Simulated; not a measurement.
# H_F in LiF by PBEsol and r²SCAN

H on an F site (H_F) in LiF (Fm3̄m), in a supercell of 54 atoms, run with PBEsol and with r²SCAN, both on PBEsol geometries, the first with 2 × 2 × 2 k-points, the second with 1 × 1 × 1 k-points. Chemical potentials are those of the pure elements in each functional. For F that is the F-rich limit. Other conditions shift all charge states alike, by an amount that depends on the compounds of H too. Each panel has its own valence edge at zero. The table lists the levels that lie inside the gap in both.

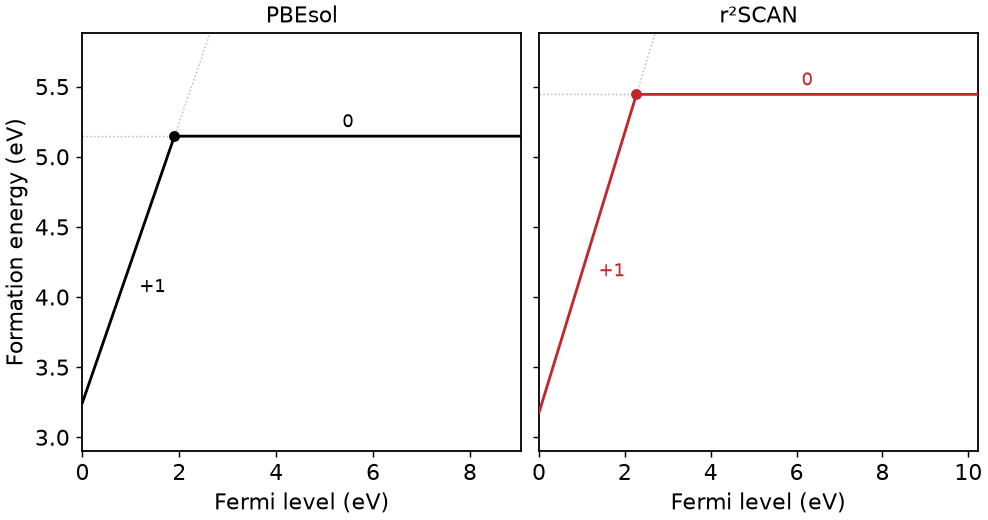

| level above the valence edge (eV) | PBEsol | r²SCAN |
| --- | --- | --- |
| ε(+1/0) | 1.90 | 2.27 |
| gap | 9.06 | 10.22 |

The gap opens from 9.06 eV in PBEsol to 10.22 eV in r²SCAN. Through the gap the lowest state goes +1 → 0 in both. ε(+1/0) moves up by 0.37 eV, counted from each one's valence edge. Under these conditions the neutral defect costs 5.15 eV in PBEsol and 5.45 eV in r²SCAN. The k-points differ too, so differences of a tenth of an eV needn't come from the functional. Charge states from +1 to −1 were run. Charges whose carriers would sit in a band of the host aren't drawn. Dotted lines continue the other charge states.

Values given without a source come from calculations.

Wall times in the study that this comes from, which may hold more runs than are used here, all on 4 threads of Arm Neoverse V1, shared host:

| run | level | formula | atoms | charge | k-mesh | cutoff | runs | wall time |
| --- | --- | --- | --- | --- | --- | --- | --- | --- |
| relaxation of atoms | PBEsol, spin-polarised | Li27HF26 | 54 | -1 to +1 | 1×1×1 | 420 eV | 2 | 28 to 32 s each |
| relaxation of atoms | PBEsol | Li27HF26 | 54 | 0 | 1×1×1 | 420 eV | 1 | 13 s |
| SCF and bands | PBEsol | LiF | 2 | 0 | 3×3×3 to 6×6×6 | 420 eV | 2 | 0.61 to 0.67 s each |
| SCF and fields at the nuclei, from a saved state | PBEsol, spin-polarised | Li27HF26 | 54 | -1 to +1 | 2×2×2 | 420 eV | 2 | 57 to 65 s each |
| SCF, from a saved state | PBEsol | Li27HF26 | 54 | 0 | 2×2×2 | 420 eV | 3 | 21 to 27 s each |
| place-levels (post-processing) | PBEsol | Li27HF26 | 54 | 0 | – | – | 1 | 0.33 s |
| SCF | r2SCAN, spin-polarised | Li27HF26 | 54 | -1 to +1 | 1×1×1 | 500 eV | 2 | 33 to 35 s each |
| SCF | r2SCAN | Li27HF26 | 54 | 0 | 1×1×1 | 500 eV | 1 | 11 s |
| SCF | r2SCAN | LiF | 54 | 0 | 1×1×1 | 500 eV | 1 | 11 s |
| SCF and bands | r2SCAN | LiF | 2 | 0 | 12×12×12 | 500 eV | 1 | 1.3 s |
| place-levels (post-processing) | r2SCAN | Li27HF26 | 54 | 0 | – | – | 1 | 0.23 s |

Each time is that of one step. Some steps read the files of earlier runs, which need not all be listed here.
